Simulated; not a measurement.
# Neighbours in CaFe₂As₂, shell by shell

CaFe₂As₂, tetragonal, space group I4/mmm (No. 139), a = 4.018 Å and c = 10.875 Å. Cell and atoms were relaxed with RPBE.

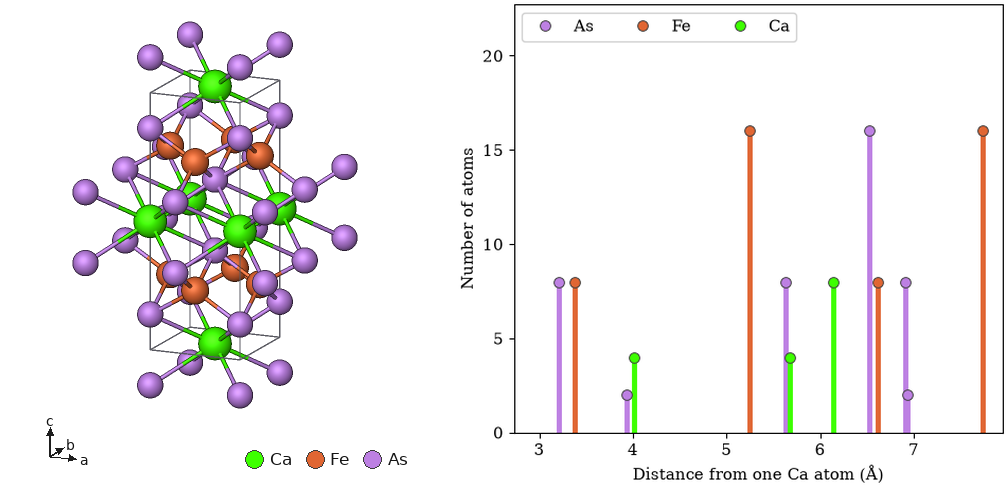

Counting outward from one Ca, the atoms come in shells: 8 As at 3.21 Å, 8 Fe at 3.38 Å, 2 As at 3.94 Å and 4 Ca at 4.02 Å. A pair distribution function has its peaks at these distances, each broadened by the atoms' motion. The nearest other Ca atoms lie 4.02 Å away, 1.25 times as far as the first shell.

```
distance (Å)  element  atoms
       3.212       As      8
       3.380       Fe      8
       3.938       As      2
       4.018       Ca      4
       5.251       Fe     16
       5.626       As      8
       5.682       Ca      4
       6.135       Ca      8
       6.527       As     16
       6.611       Fe      8
       6.913       As      8
       6.937       As      2
       7.736       Fe     16
```

Cost of the run (cell relaxation, RPBE, spin-polarised, CaFe2As2, 5 atoms, k-mesh 8×8×8, cutoff 420 eV): 3.2 min of wall time on 8 threads of Arm Neoverse V1, shared host.
